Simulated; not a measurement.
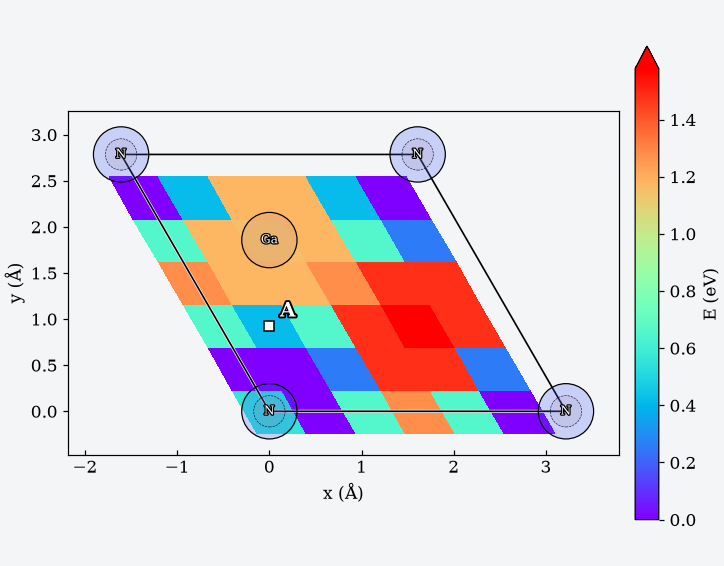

O on a GaN(111) slab cut from the F-43m phase, its upper half relaxed before the scan (4 atoms of substrate and one adsorbate in a 1 × 1 cell). O is moved over the surface cell; relaxed at each place: the height of the adsorbate's atoms; substrate rigid; the origin of the map has the adsorbate above N3. Places are given modulo a cell vector. The map is drawn in real space over the plane of the surface. Grid: 6 × 6 points; 10 points were computed and 26 follow by symmetry. Energies: eV, counted from the lowest grid point. Energies and slopes of some neighbouring points disagree (a jump in structure or state, or too coarse a mesh). The magnetic moment jumps between some neighbouring points. With one adsorbate in each 1 × 1 cell, its nearest image is 3.2 Å away, so neighbouring adsorbates interact. Level of theory: DFT PBE, scalar-relativistic, plane waves, PAW. Settings: cutoff 420 eV, k-mesh 9×9×1, gaussian smearing 0.05 eV, spin-polarised.

The picture shows one coloured cell a grid point, labelled circles for the atoms of the top layer and small ones for the second layer, the outline of one cell of the plane, one colour for all values above the top of the scale, the point A.

Q: Is A at rest? If not, where is it pushed?

A: A, at (1/6, 2/6) of the cell vectors, is not a stationary point. The computed force is 3 eV/Å in the plane, pointing down in the picture (components 0.0 and −3.0 eV/Å).

PAW datasets: the set soft_1.

Timing: the run behind this (5 atoms in its input) took 37 min of wall time on one thread of Arm Neoverse V2. The command was `dft run input.yaml --threads 1 --pin off --max-ram 3072MiB --backend cpu --events-out ev --progress --plain --runs-dir out`. The host was shared, so the time is rough. The program was a development build.
